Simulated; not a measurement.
**AlHF (doublet): geometry optimisation**

Aim: relax a generated start of AlHF (doublet) and see which bonds hold.

The runs use an electronic-structure code, Gaussian basis; UKS PBE0/def2-SVP.

### 1 The starting structure

3 atoms, charge 0, spin multiplicity 2.

Atoms are counted from 1 here; the program's logs count them from 0.

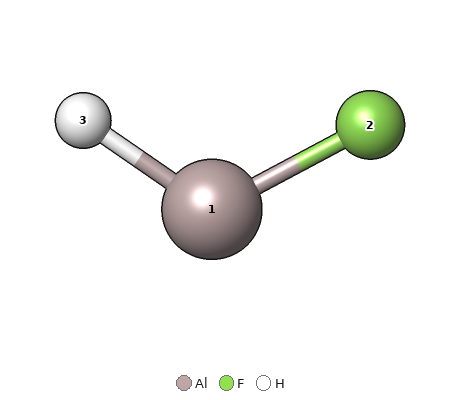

Start geometry, drawn with aluminium light grey, fluorine green, hydrogen white; atoms are numbered from 1 in the order of the file.

The start is a generated structure. Sticks and bond lists go by distance. 

### 2 Relaxation

in.yaml reads:

```yaml
crystal:
  periodic: [false, false, false]
  atoms:
    - {symbol: Al, position_ang: [0.511800, -0.741800, 1.249800]}
    - {symbol: F, position_ang: [2.209800, -1.321700, 0.656600]}
    - {symbol: H, position_ang: [0.287500, -0.595000, 2.875600]}
basis:
  gaussian: {orbitals: def2-SVP}
magnetization: {spin_polarized: true, initial_magnetization: 1}
hamiltonian: {xc: pbe0}
relax: {f_tol: 0.01, max_steps: 150}
```

Started as:

```
dft run in.yaml --threads 1 --pin off --events-out ev --progress --plain --max-ram 24576MiB --backend cuda --devices 0, --max-vram 18GiB
```

The log of the run:

```text
Functional definition: PBE0
  name "PBE0"
  cite "Adamo & Barone, J. Chem. Phys. 110, 6158 (1999) doi:10.1063/1.478522"
  cite "Perdew, Burke & Ernzerhof, Phys. Rev. Lett. 77, 3865 (1996) doi:10.1103/PhysRevLett.77.3865"
  parent pbe
  parameter a = 0.25
  parameter kappa = 0.804
  parameter beta = 0.06672455060314922
  exchange = (1 - a)*pbe_x(kappa = kappa, mu = beta*pi^2/3) + a*exact_x
  correlation = pbe_c(beta = beta)
362 factors; integrals over basis functions are off by at most 2.7e-4 eV
mean field evaluation 1: about -9317.2515 eV, gradient 2.6e1 eV
mean field evaluation 2: about -9297.7582 eV, gradient 7.9e1 eV
mean field evaluation 4: about -9319.8536 eV, gradient 1.0e0 eV
mean field evaluation 8: about -9319.8698 eV, gradient 1.6e-2 eV
mean field evaluation 16: about -9319.8698 eV, gradient 4.7e-5 eV
mean field -9319.86979900 eV, -342.4988978788 hartree, gradient 4.7e-5 eV, S^2 0.753865; 0 other end points of the search recorded, 0 dependent functions left out
the calculation of the forces begins
reference -9319.86982391 eV, -342.4988987941 hartree; 12, 11 occupied and 25, 26 virtual orbitals, 362 factors
relax step   1: F+E_penalty+E_count = -9319.86979900 eV  Δ(F+E_penalty+E_count) = +0.000e0 eV  max|allowed force component| = 3.290e0 eV/Å  Δτ_max = 0.0000 Å  (27 SCF iters, accepted)
these checks for a lower state are left out or cut short: starts, cluster_reference, orbital_swaps, neighbouring_geometries, increment
362 factors; integrals over basis functions are off by at most 3.1e-4 eV
mean field -9320.23484035 eV, -342.5123129009 hartree, gradient 2.3e-5 eV, S^2 0.753224; 0 other end points of the search recorded, 0 dependent functions left out
the calculation of the forces begins
reference -9320.23486583 eV, -342.5123138371 hartree; 12, 11 occupied and 25, 26 virtual orbitals, 362 factors
relax step   2: F+E_penalty+E_count = -9320.23484035 eV  Δ(F+E_penalty+E_count) = -3.650e-1 eV  max|allowed force component| = 2.088e0 eV/Å  Δτ_max = 0.0980 Å  (28 SCF iters, accepted)
these checks for a lower state are left out or cut short: starts, cluster_reference, orbital_swaps, neighbouring_geometries, increment
362 factors; integrals over basis functions are off by at most 2.8e-4 eV
mean field evaluation 32: about -9320.3114 eV, gradient 2.0e-5 eV
mean field -9320.31138303 eV, -342.5151257925 hartree, gradient 2.0e-5 eV, S^2 0.752819; 0 other end points of the search recorded, 0 dependent functions left out
the calculation of the forces begins
reference -9320.31140956 eV, -342.5151267675 hartree; 12, 11 occupied and 25, 26 virtual orbitals, 362 factors
relax step   3: F+E_penalty+E_count = -9320.31138303 eV  Δ(F+E_penalty+E_count) = -7.654e-2 eV  max|allowed force component| = 1.717e0 eV/Å  Δτ_max = 0.0805 Å  (27 SCF iters, accepted)
these checks for a lower state are left out or cut short: starts, cluster_reference, orbital_swaps, neighbouring_geometries, increment
362 factors; integrals over basis functions are off by at most 3.1e-4 eV
mean field -9320.35935135 eV, -342.5168885958 hartree, gradient 9.4e-6 eV, S^2 0.753131; 0 other end points of the search recorded, 0 dependent functions left out
the calculation of the forces begins
reference -9320.35937727 eV, -342.5168895482 hartree; 12, 11 occupied and 25, 26 virtual orbitals, 362 factors
relax step   4: F+E_penalty+E_count = -9320.35935135 eV  Δ(F+E_penalty+E_count) = -4.797e-2 eV  max|allowed force component| = 2.130e-1 eV/Å  Δτ_max = 0.0534 Å  (29 SCF iters, accepted)
these checks for a lower state are left out or cut short: starts, cluster_reference, orbital_swaps, neighbouring_geometries, increment
362 factors; integrals over basis functions are off by at most 3.0e-4 eV
mean field -9320.36154873 eV, -342.5169693479 hartree, gradient 6.5e-6 eV, S^2 0.753010; 0 other end points of the search recorded, 0 dependent functions left out
the calculation of the forces begins
reference -9320.36157482 eV, -342.5169703066 hartree; 12, 11 occupied and 25, 26 virtual orbitals, 362 factors
relax step   5: F+E_penalty+E_count = -9320.36154873 eV  Δ(F+E_penalty+E_count) = -2.197e-3 eV  max|allowed force component| = 1.312e-2 eV/Å  Δτ_max = 0.0204 Å  (29 SCF iters, accepted)
these checks for a lower state are left out or cut short: starts, cluster_reference, orbital_swaps, neighbouring_geometries, increment
362 factors; integrals over basis functions are off by at most 3.0e-4 eV
mean field -9320.36160085 eV, -342.5169712634 hartree, gradient 7.5e-6 eV, S^2 0.753017; 0 other end points of the search recorded, 0 dependent functions left out
the calculation of the forces begins
reference -9320.36162692 eV, -342.5169722214 hartree; 12, 11 occupied and 25, 26 virtual orbitals, 362 factors
relax step   6: F+E_penalty+E_count = -9320.36160085 eV  Δ(F+E_penalty+E_count) = -5.212e-5 eV  max|allowed force component| = 3.487e-4 eV/Å  Δτ_max = 0.0030 Å  (23 SCF iters, accepted)
362 factors; integrals over basis functions are off by at most 3.0e-4 eV
mean field evaluation 64: about -9320.3616 eV, gradient 3.8e-2 eV
mean field -9320.36160085 eV, -342.5169712634 hartree, gradient 7.5e-6 eV, S^2 0.753017; 1 other end points of the search recorded, 0 dependent functions left out
the calculation of the forces begins
reference -9320.36162692 eV, -342.5169722214 hartree; 12, 11 occupied and 25, 26 virtual orbitals, 362 factors
Total energy: -9320.36162692 eV, -342.5169722214 hartree
Atom 0 at     0.574971    -0.763494     1.225077 Å, force    -0.000103     0.000048     0.000327 eV/Å
Atom 1 at     2.089982    -1.278804     0.742012 Å, force     0.000024    -0.000007     0.000022 eV/Å
Atom 2 at     0.344147    -0.616201     2.814911 Å, force     0.000079    -0.000042    -0.000349 eV/Å
Dipole moment:    -0.316304     0.103134     0.002713 e Å
```

It took 18 s on 1 × NVIDIA H100 80GB HBM3 with 1 thread of AMD EPYC 7R13 (Zen 3), shared host; peak host memory 2.4 GiB.

Relaxation path:

```
step  energy from step 1 (eV)  largest force component (eV/Å)
   1                   0.0000                          3.2896
   2                  -0.3650                          2.0880
   3                  -0.4416                          1.7166
   4                  -0.4896                          0.2130
   5                  -0.4917                          0.0131
   6                  -0.4918                          0.0003
```

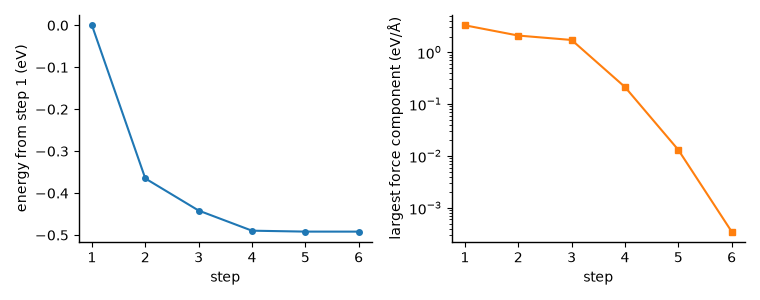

Energy and largest force along the relaxation.

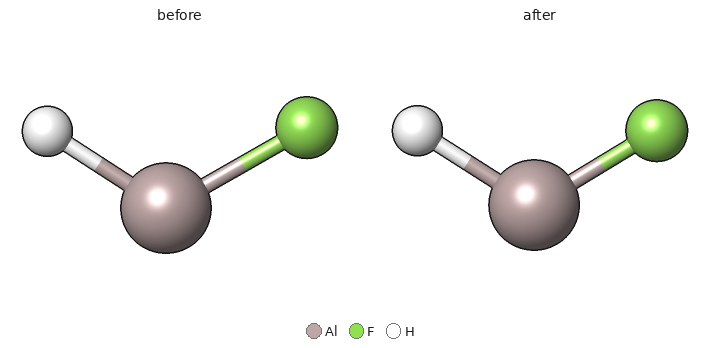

The geometry before (left) and after (right).

Bond lengths before and after, largest changes first:

```
  bond  before (Å)  after (Å)  change (Å)
Al1–F2       1.890      1.672      -0.218
Al1–H3       1.648      1.613      -0.035
```

Mulliken charges at the end point, from the report:

```
atom  value (e)
 Al1       0.57
  F2      -0.41
  H3      -0.16
```

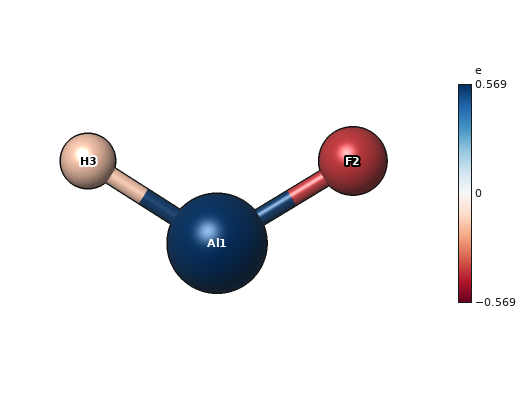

Mulliken charges at the end point, from the report, as colours on the atoms.

At the end: Bond lengths: Al1–F2 1.672 Å, Al1–H3 1.613 Å. Angles: F2–Al1–H3 116.3°.

### 3 Summary of results

| quantity | value |
| --- | --- |
| steps | 6 |
| energy gained | 0.492 eV |
| shift from the start (rms) | 0.109 Å |
| total energy | -9320.3616 eV |
| dipole moment | 1.60 D |
| ⟨S²⟩ | 0.753 |

The bonds of the start are those of the end. Al1–F2 went from 1.890 to 1.672 Å. No vibrations were run, so this is a stationary point, not a proven minimum, and this spin need not be the ground state's.
